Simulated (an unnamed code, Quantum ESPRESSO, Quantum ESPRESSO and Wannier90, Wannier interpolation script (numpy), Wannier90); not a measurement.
# ZrIr: spin Hall conductivity from Wannier functions

How well does ZrIr turn a charge current into a spin current?

Calculated with Quantum ESPRESSO and Wannier90; PBE, plane waves, spinors with spin–orbit coupling; Wannier interpolation.

**1. Starting point**

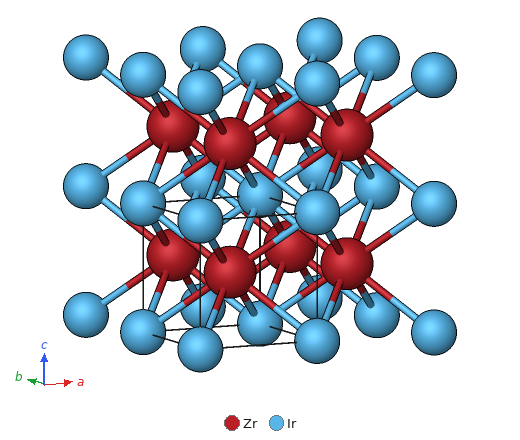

Start, viewed from a free direction; zirconium red, iridium blue. 2×2×2 cells are drawn. Some periodic images of atoms are drawn too.

As a file:

```cif
data_structure
_symmetry_space_group_name_H-M 'Pm-3m'
_symmetry_Int_Tables_number 221
_cell_length_a 3.3180
_cell_length_b 3.3180
_cell_length_c 3.3180
_cell_angle_alpha 90.000
_cell_angle_beta 90.000
_cell_angle_gamma 90.000
_cell_volume 36.53
loop_
_atom_site_label
_atom_site_type_symbol
_atom_site_symmetry_multiplicity
_atom_site_Wyckoff_symbol
_atom_site_fract_x
_atom_site_fract_y
_atom_site_fract_z
_atom_site_occupancy
Zr1 Zr 1 b 0.50000 0.50000 0.50000 1
Ir1 Ir 1 a 0.00000 0.00000 0.00000 1
```

The cell is taken from the Crystallography Open Database. 

**2. Self-consistent run**

Without spin–orbit coupling the spin Hall conductivity of a non-magnetic crystal vanishes, so the run uses two-component states. It also sets the energy scale for the windows of the Wannier step.

Input file scf.in:

```
&control
  calculation = 'scf', prefix = 'w', outdir = './tmp', pseudo_dir = './pseudo'
/
&system
  ibrav = 0, nat = 2, ntyp = 2
  ecutwfc = 58
  occupations = 'smearing', smearing = 'fd', degauss = 0.003675
  nbnd = 55
  noncolin = .true., lspinorb = .true.
/
&electrons
  conv_thr = 1e-09, mixing_beta = 0.4, mixing_mode = 'plain', electron_maxstep = 100
/
CELL_PARAMETERS angstrom
 3.31800000 0.00000000 0.00000000
 0.00000000 3.31800000 0.00000000
 0.00000000 0.00000000 3.31800000
ATOMIC_SPECIES
 Zr 1.0 Zr.upf
 Ir 1.0 Ir.upf
ATOMIC_POSITIONS crystal
 Zr 0.50000000 0.50000000 0.50000000
 Ir 0.00000000 0.00000000 0.00000000
K_POINTS automatic
 6 6 6 0 0 0
```

Run with:

```bash
OMP_NUM_THREADS=1 mpirun -n 2 pw.x -nk 2 -in scf.in > scf.out
```

Log:

```text
[excerpt: banner, timings and solver notes left out]
Program PWSCF v.7.5 starts
     bravais-lattice index     =            0
     lattice parameter (alat)  =       6.2701  a.u.
     unit-cell volume          =     246.5050 (a.u.)^3
     number of atoms/cell      =            2
     number of atomic types    =            2
     number of electrons       =        29.00
     number of Kohn-Sham states=           55
     kinetic-energy cutoff     =      58.0000  Ry
     charge density cutoff     =     232.0000  Ry
     scf convergence threshold =      1.0E-09
     mixing beta               =       0.4000
     number of iterations used =            8  plain     mixing
     Exchange-correlation= PBE
                           (   1   4   3   4   0   0   0)
     Non magnetic calculation with spin-orbit
     celldm(1)=   6.270111  celldm(2)=   0.000000  celldm(3)=   0.000000
     celldm(4)=   0.000000  celldm(5)=   0.000000  celldm(6)=   0.000000
     crystal axes: (cart. coord. in units of alat)
               a(1) = (   1.000000   0.000000   0.000000 )
               a(2) = (   0.000000   1.000000   0.000000 )
               a(3) = (   0.000000   0.000000   1.000000 )
     reciprocal axes: (cart. coord. in units 2 pi/alat)
               b(1) = (  1.000000  0.000000  0.000000 )
               b(2) = (  0.000000  1.000000  0.000000 )
               b(3) = (  0.000000  0.000000  1.000000 )
     PseudoPot. # 1 for Zr read from file:
     ./pseudo/Zr.upf
     Pseudo is Norm-conserving + core correction, Zval = 12.0
     Generated using ONCVPSP code by D. R. Hamann
     PseudoPot. # 2 for Ir read from file:
     ./pseudo/Ir.upf
     Pseudo is Norm-conserving + core correction, Zval = 17.0
     Generated using ONCVPSP code by D. R. Hamann
     atomic species   valence    mass     pseudopotential
     Zr               12.00     1.00000     Zr( 1.00)
     Ir               17.00     1.00000     Ir( 1.00)
     48 Sym. Ops., with inversion, found
   Cartesian axes
     site n.     atom                  positions (alat units)
         1        Zr     tau(   1) = (   0.5000000   0.5000000   0.5000000  )
         2        Ir     tau(   2) = (   0.0000000   0.0000000   0.0000000  )
     number of k points=    20  Fermi-Dirac smearing, width (Ry)=  0.0037
                       cart. coord. in units 2pi/alat
        k(    1) = (   0.0000000   0.0000000   0.0000000), wk =   0.0046296
        k(    2) = (   0.0000000   0.0000000   0.1666667), wk =   0.0277778
[... cut ...]
   -26.1866 -26.1866  -9.5045  -9.5045  -7.8118  -7.8118  -7.7404  -7.7404
    14.7733  14.7733  15.1055  15.1055  15.5628  15.5628  16.0939  16.0939
    16.2490  16.2490  17.4541  17.4541  18.8011  18.8011  19.4852  19.4852
    22.0938  22.0938  23.1228  23.1228  24.7607  24.7607  26.0729  26.0729
    26.4291  26.4291  29.6465  29.6465  30.5037  30.5037  30.6785  30.6785
    32.2190  32.2190  33.5588  33.5588  38.7616  38.7616  39.0289
          k = 0.3333-0.5000-0.5000 (  1828 PWs)   bands (ev):
   -72.8231 -72.8231 -39.6904 -39.6904 -30.1115 -30.1115 -26.2026 -26.2026
   -26.1906 -26.1906  -9.5285  -9.5285  -7.8399  -7.8399  -7.7681  -7.7681
    15.0795  15.0795  15.1070  15.1070  15.5918  15.5918  15.7015  15.7015
    17.1518  17.1518  17.6543  17.6543  18.6591  18.6591  18.9844  18.9844
    22.6846  22.6846  23.4982  23.4982  23.6451  23.6451  26.9548  26.9548
    27.1541  27.1541  28.5696  28.5696  30.5185  30.5185  31.1959  31.1959
    31.2308  31.2308  31.7116  31.7116  40.3609  40.3609  40.4377
          k =-0.5000-0.5000-0.5000 (  1856 PWs)   bands (ev):
   -72.8230 -72.8230 -39.6918 -39.6918 -30.1037 -30.1037 -26.2006 -26.2006
   -26.2006 -26.2006  -9.5548  -9.5548  -7.8355  -7.8355  -7.8355  -7.8355
    15.4507  15.4507  15.4507  15.4507  15.9305  15.9305  16.2451  16.2451
    16.9838  16.9838  16.9838  16.9838  18.6929  18.6929  18.6929  18.6929
    21.9900  21.9900  23.6763  23.6763  23.6763  23.6763  28.6524  28.6524
    28.6524  28.6524  28.7021  28.7021  29.3028  29.3028  29.8221  29.8221
    30.6209  30.6209  30.6209  30.6209  42.7850  42.7850  42.7850
     the Fermi energy is    19.0499 ev
!    total energy              =    -332.07102285 Ry
     estimated scf accuracy    <          7.2E-11 Ry
     smearing contrib. (-TS)   =      -0.00083339 Ry
     internal energy E=F+TS    =    -332.07018946 Ry
     The total energy is F=E-TS. E is the sum of the following terms:
     one-electron contribution =     -70.74084070 Ry
     hartree contribution      =      50.68604993 Ry
     xc contribution           =     -63.89545076 Ry
     ewald contribution        =    -248.11994793 Ry
     convergence has been achieved in   9 iterations
     XML data file, charge density, pseudopotentials, collected wavefunctions
     Called by init_run:
     Called by electrons:
     Called by c_bands:
     Called by *egterg:
     Called by h_psi:
                                        0.00s GPU  (     371 calls)
     General routines
     Parallel routines
=------------------------------------------------------------------------------=
   JOB DONE.
=------------------------------------------------------------------------------=
=------------------------------------------------------------------------------=
   JOB DONE.
=------------------------------------------------------------------------------=
```

Wall time 28 s (2 MPI ranks of Arm Neoverse V1, shared host).

Numbers from this step:

```yaml
fermi_energy: 19.05 eV
```

The run, held to time reversal, converged; its Fermi energy lies at 19.05 eV on this program's zero.

**3. States along a path**

A path that lies mostly off the mesh serves as the test of the interpolation.

Input file bands.in:

```
&control
  calculation = 'bands', prefix = 'w', outdir = './tmp', pseudo_dir = './pseudo', verbosity = 'low'
/
&system
  ibrav = 0, nat = 2, ntyp = 2
  ecutwfc = 58
  occupations = 'smearing', smearing = 'fd', degauss = 0.003675
  nbnd = 55
  noncolin = .true., lspinorb = .true.
/
&electrons
  conv_thr = 1e-09, mixing_beta = 0.4, mixing_mode = 'plain', electron_maxstep = 100, diago_full_acc = .true.
/
CELL_PARAMETERS angstrom
 3.31800000 0.00000000 0.00000000
 0.00000000 3.31800000 0.00000000
 0.00000000 0.00000000 3.31800000
ATOMIC_SPECIES
 Zr 1.0 Zr.upf
 Ir 1.0 Ir.upf
ATOMIC_POSITIONS crystal
 Zr 0.50000000 0.50000000 0.50000000
 Ir 0.00000000 0.00000000 0.00000000
K_POINTS crystal_b
6
 0.00000000 0.00000000 0.00000000 10
 0.00000000 0.50000000 0.00000000 10
 0.50000000 0.50000000 0.00000000 10
 0.00000000 0.00000000 0.00000000 10
 0.50000000 0.50000000 0.50000000 10
 0.00000000 0.50000000 0.00000000 10
```

Run with:

```bash
OMP_NUM_THREADS=1 mpirun -n 2 pw.x -nk 2 -in bands.in > bands.out
```

Log:

```text
[excerpt: banner, timings and solver notes left out]
[banner, memory and clock lines left out]
     bravais-lattice index     =            0
     lattice parameter (alat)  =       6.2701  a.u.
     unit-cell volume          =     246.5050 (a.u.)^3
     number of atoms/cell      =            2
     number of atomic types    =            2
     number of electrons       =        29.00
     number of Kohn-Sham states=           55
     kinetic-energy cutoff     =      58.0000  Ry
     charge density cutoff     =     232.0000  Ry
     Exchange-correlation= PBE
[...]
-72.8251 -72.8251 -39.6815 -39.6815 -30.1728 -30.1728 -26.1766 -26.1766
   -26.1434 -26.1434  -9.4083  -9.4083  -7.7633  -7.7633  -7.4735  -7.4735
    14.1272  14.1272  15.1738  15.1738  15.3295  15.3295  16.3823  16.3823
    16.9080  16.9080  17.7026  17.7026  17.8645  17.8645  19.1772  19.1772
    19.5823  19.5823  19.8590  19.8590  21.9981  21.9981  24.0632  24.0632
    31.8117  31.8117  33.1824  33.1824  33.9690  33.9690  34.7368  34.7368
    35.1446  35.1446  35.5999  35.5999  36.0787  36.0787  38.0387
     XML data file, pseudopotentials, collected wavefunctions
                                        0.00s GPU  (    1029 calls)
                                        0.00s GPU  (    1029 calls)
```

It took 71 s on 2 MPI ranks; 2.4 min of CPU time.

**4. States on the Wannier mesh**

This interface needs every point of a uniform mesh, without symmetry, and many empty states for the outer window.

Input file nscf.in:

```
&control
  calculation = 'nscf', prefix = 'w', outdir = './tmp', pseudo_dir = './pseudo', verbosity = 'low'
/
&system
  ibrav = 0, nat = 2, ntyp = 2
  ecutwfc = 58
  occupations = 'smearing', smearing = 'fd', degauss = 0.003675
  nbnd = 90
  noncolin = .true., lspinorb = .true.
  nosym = .true., noinv = .true.
/
&electrons
  conv_thr = 1e-09, mixing_beta = 0.4, mixing_mode = 'plain', electron_maxstep = 100, diago_full_acc = .true.
/
CELL_PARAMETERS angstrom
 3.31800000 0.00000000 0.00000000
 0.00000000 3.31800000 0.00000000
 0.00000000 0.00000000 3.31800000
ATOMIC_SPECIES
 Zr 1.0 Zr.upf
 Ir 1.0 Ir.upf
ATOMIC_POSITIONS crystal
 Zr 0.50000000 0.50000000 0.50000000
 Ir 0.00000000 0.00000000 0.00000000
K_POINTS crystal
64
 0.0000000000 0.0000000000 0.0000000000 0.01562500
 0.0000000000 0.0000000000 0.2500000000 0.01562500
 0.0000000000 0.0000000000 0.5000000000 0.01562500
 ... (the rest of the uniform mesh)
```

Run with:

```bash
OMP_NUM_THREADS=1 mpirun -n 2 pw.x -nk 2 -in nscf.in > nscf.out
```

Log:

```text
[excerpt: banner, timings and solver notes left out]
[banner, memory and clock lines left out]
     bravais-lattice index     =            0
     lattice parameter (alat)  =       6.2701  a.u.
     unit-cell volume          =     246.5050 (a.u.)^3
     number of atoms/cell      =            2
     number of atomic types    =            2
     number of electrons       =        29.00
     number of Kohn-Sham states=           90
     kinetic-energy cutoff     =      58.0000  Ry
     charge density cutoff     =     232.0000  Ry
[...]
38.3800  38.3800  43.7506  43.7506  43.9908  43.9908  44.1635  44.1635
    45.6221  45.6221  46.1218  46.1218  46.5955  46.5955  46.8276  46.8276
    49.7374  49.7374  49.7406  49.7406  54.1670  54.1670  54.5302  54.5302
    54.9255  54.9255  56.9242  56.9242  57.0114  57.0114  58.2323  58.2323
    58.4513  58.4513
     the Fermi energy is    18.8931 ev
     (compare with:    19.0499 eV, computed in scf)
     XML data file, pseudopotentials, collected wavefunctions
                                        0.00s GPU  (    1623 calls)
                                        0.00s GPU  (    1623 calls)
```

Elapsed: 3 min, on 2 MPI ranks.

**5. The interface to Wannier90**

Overlaps between neighbouring points give spreads and the position operator; the spin matrices serve the spin current.

Input file pw2wan.in:

```
&inputpp
  outdir = './tmp', prefix = 'w', seedname = 'w'
  write_mmn = .true., write_amn = .true., write_spn = .true., spn_formatted = .true.
/
```

Run with:

```bash
OMP_NUM_THREADS=1 mpirun -n 2 pw2wannier90.x -in pw2wan.in > pw2wannier90.out
```

Log:

```text
[excerpt: banner, timings and solver notes left out]
[banner, memory and clock lines left out]
     Reading nscf_save data
     ./tmp/w.save/
     IMPORTANT: XC functional enforced from input :
     Exchange-correlation= PBE
                           (   1   4   3   4   0   0   0)
     Any further DFT definition will be discarded
     Please, verify this is what you really want
     Reading collected, re-writing distributed wavefunctions
      Spin CASE ( non-collinear )
  Wannier mode is: standalone
  -----------------
  *** Reading nnkp
  -----------------
[...]
0.500000    0.500000    0.500000  1  1  1    1.000000
[... cut ...]
  *** Compute  A projections
  Number of local k points =       64
  AMN calculated
  ---------------
  *** Compute  M
  ---------------
  Number of local k points =       64
  MMN calculated
  ------------------
  *** Compute  Spin
  ------------------
  Number of local k points =       64
  SPIN calculated
  *** Orbital terms are not computed
  *** SHC terms are not computed
  ----------------
  *** Write bands
  ----------------
  *** Plot info is not printed
  *** Parity info is not printed
  ------------
  *** Stop pp
  ------------
     Internal routines:
     Internal routines:
```

Run time: 32 s. Hardware: 2 MPI ranks; 63 s of CPU time.

**6. Wannier90**

The subspace is chosen for smoothness across the zone with the frozen states kept; with no localisation steps the functions are the projections of the trial orbitals on that subspace.

Input file w.win:

```
num_wann = 36
num_bands = 74
exclude_bands = 1-16
dis_win_max = 55.27
dis_froz_max = 22.05
dis_num_iter = 40
dis_conv_tol = 1e-7
dis_mix_ratio = 0.8
num_iter = 0
conv_tol = 1e-6
conv_window = 4
num_print_cycles = 50
guiding_centres = true
spinors = true
spn_formatted = true
write_u_matrices = true
begin projections
f=0.500000,0.500000,0.500000:s;p;d
f=0.000000,0.000000,0.000000:s;p;d
end projections
begin unit_cell_cart
ang
 3.31800000 0.00000000 0.00000000
 0.00000000 3.31800000 0.00000000
 0.00000000 0.00000000 3.31800000
end unit_cell_cart
begin atoms_frac
Zr 0.50000000 0.50000000 0.50000000
Ir 0.00000000 0.00000000 0.00000000
end atoms_frac
mp_grid = 4 4 4
begin kpoints
 0.0000000000 0.0000000000 0.0000000000
 0.0000000000 0.0000000000 0.2500000000
 0.0000000000 0.0000000000 0.5000000000
 ... (the rest of the uniform mesh)
end kpoints
```

Run with:

```bash
OMP_NUM_THREADS=1 mpirun -n 2 wannier90.x w > wannier90.out
```

Log:

```text
[excerpt: banners, tables of k-points and intermediate centres left out]
                                    SYSTEM
                                    ------
                              Lattice Vectors (Ang)
                    a_1     3.318000   0.000000   0.000000
                    a_2     0.000000   3.318000   0.000000
                    a_3     0.000000   0.000000   3.318000
                   Unit Cell Volume:      36.52827  (Ang^3)
                        Reciprocal-Space Vectors (Ang^-1)
                    b_1     1.893666   0.000000   0.000000
                    b_2     0.000000   1.893666   0.000000
                    b_3     0.000000   0.000000   1.893666
 *----------------------------------------------------------------------------*
 |   Site       Fractional Coordinate          Cartesian Coordinate (Ang)     |
 +----------------------------------------------------------------------------+
 | zr   1   0.50000   0.50000   0.50000   |    1.65900   1.65900   1.65900    |
 | ir   1   0.00000   0.00000   0.00000   |    0.00000   0.00000   0.00000    |
 *----------------------------------------------------------------------------*
                                ------------
                                K-POINT GRID
[... cut ...]
  WF centre and spread   18  (  1.659000,  1.659000,  1.659000 )     1.13005724
  WF centre and spread   19  (  0.000000,  0.000000, -0.000000 )     1.94827525
  WF centre and spread   20  ( -0.000000,  0.000000,  0.000000 )     1.94827525
  WF centre and spread   21  (  0.000000, -0.000000, -0.000000 )     2.07267968
  WF centre and spread   22  ( -0.000000, -0.000000, -0.000000 )     2.07267968
  WF centre and spread   23  (  0.000000, -0.000000, -0.000000 )     2.07268161
  WF centre and spread   24  ( -0.000000, -0.000000,  0.000000 )     2.07268161
  WF centre and spread   25  ( -0.000000, -0.000000, -0.000000 )     2.07268161
  WF centre and spread   26  (  0.000000, -0.000000, -0.000000 )     2.07268161
  WF centre and spread   27  (  0.000000,  0.000000, -0.000000 )     0.95844297
  WF centre and spread   28  ( -0.000000, -0.000000,  0.000000 )     0.95844297
  WF centre and spread   29  ( -0.000000, -0.000000,  0.000000 )     0.90303735
  WF centre and spread   30  (  0.000000, -0.000000,  0.000000 )     0.90303735
  WF centre and spread   31  (  0.000000, -0.000000,  0.000000 )     0.90303735
  WF centre and spread   32  (  0.000000,  0.000000, -0.000000 )     0.90303735
  WF centre and spread   33  ( -0.000000,  0.000000, -0.000000 )     0.95844354
  WF centre and spread   34  ( -0.000000,  0.000000, -0.000000 )     0.95844354
  WF centre and spread   35  ( -0.000000, -0.000000,  0.000000 )     0.90303782
  WF centre and spread   36  (  0.000000,  0.000000,  0.000000 )     0.90303782
  Sum of centres and spreads ( 29.862000, 29.862000, 29.862000 )    58.26027541
         Spreads (Ang^2)       Omega I      =    34.454116021
        ================       Omega D      =     0.000428103
                               Omega OD     =    23.805731291
    Final Spread (Ang^2)       Omega Total  =    58.260275415
 Writing checkpoint file w.chk... done
 *---------------------------------------------------------------------------*
 |                               PLOTTING                                    |
 *---------------------------------------------------------------------------*
 *===========================================================================*
 *===========================================================================*
 All done: wannier90 exiting
```

Wannier90's subspace iteration was stopped at its cap, which is common practice; the check of the interpolation is the first test of the model.

Numbers from this step:

| Property | Result |
| --- | --- |
| gauge-invariant spread | 34.45 Å² |
| diagonal spread | 4.28e-4 Å² |
| off-diagonal spread | 23.81 Å² |
| total spread | 58.26 Å² |

(Continued in part 2 of 2.)

[Logs and program files are shortened in this print: banners, set-up blocks, solver, clock and traceback lines can be left out without a mark of their own.]

[Logs are printed without paths, hosts, clocks, repeated set-up lines and the standing remarks that a program may print on its own settings, such as how far it seeks lower states.]

[Hosts, paths, dates, database ids (printed as entryN), source tags and the programs' standing remarks are cut or masked in the printed files.]

[Where a cell is said to come from a database of computed structures, the database is the Materials Project.]

[Lattice constants of own cells that a recipe calls measured were typed without a cited source.]
